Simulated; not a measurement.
Below: the site moment of MoPO5, space group P4/n.

Computed with an electronic-structure code: PBE with U = 2 eV on Mo d; plane-wave spin-polarised DFT, collinear, default PAW files, self-consistent single point. Settings: cutoff 420 eV, 6×6×6 k-mesh, Fermi-Dirac occupations, smearing width 0.1 eV, search for lower states off, initial order antiferro +-, supercell matrix ([1, 0, 0], [0, 1, 0], [0, 0, 1]), start orbitals matrices of the lowest run so far, starting moments on Mo, summing to 0 μB. Functional: PBE with U = 2 eV on Mo d. The state is antiferromagnetic and need not be the lowest. The cell is a computed entry of a database, at its computed volume; whether it is the phase that this substance takes at low temperature was not checked, so the results belong to this structure alone. The self-consistent state leaves out spin–orbit coupling, though moments sit on 4d or 5d atoms. The program's own search for lower states was off in the run that this rests on.

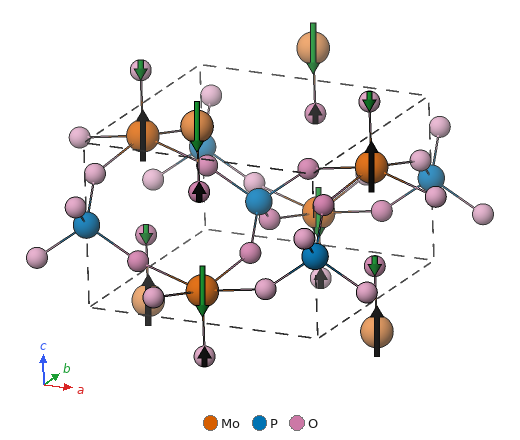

Site moment as arrows, the longest 0.393 μB. Up and down stand for the sign. Arrows give size and sign along the axis of quantisation, drawn up and down the page. Each arrow also spans its atom, so small moments look longer than they are. The two directions have two colours. Some periodic images of atoms are drawn too.

Question: Read off the main features.

Of the site moment by atom, the largest in size is 0.393 μB, on Mo1. Opposed moments of equal size cancel, so the cell has no net moment. Symmetry leaves 4 kinds of site among the 14 atoms, and equivalent atoms carry values of equal size.

Measured cost: 55 s on 4 threads of Arm Neoverse V1, shared host (SCF, PBE+U, spin-polarised, MoPO5, 14 atoms, k-mesh 6×6×6, cutoff 420 eV).

[Hosts, paths, dates, database ids (printed as entryN), source tags and the programs' standing remarks are cut or masked in the printed files.]

[Where a cell is said to come from a database of computed structures, the database is the Materials Project.]
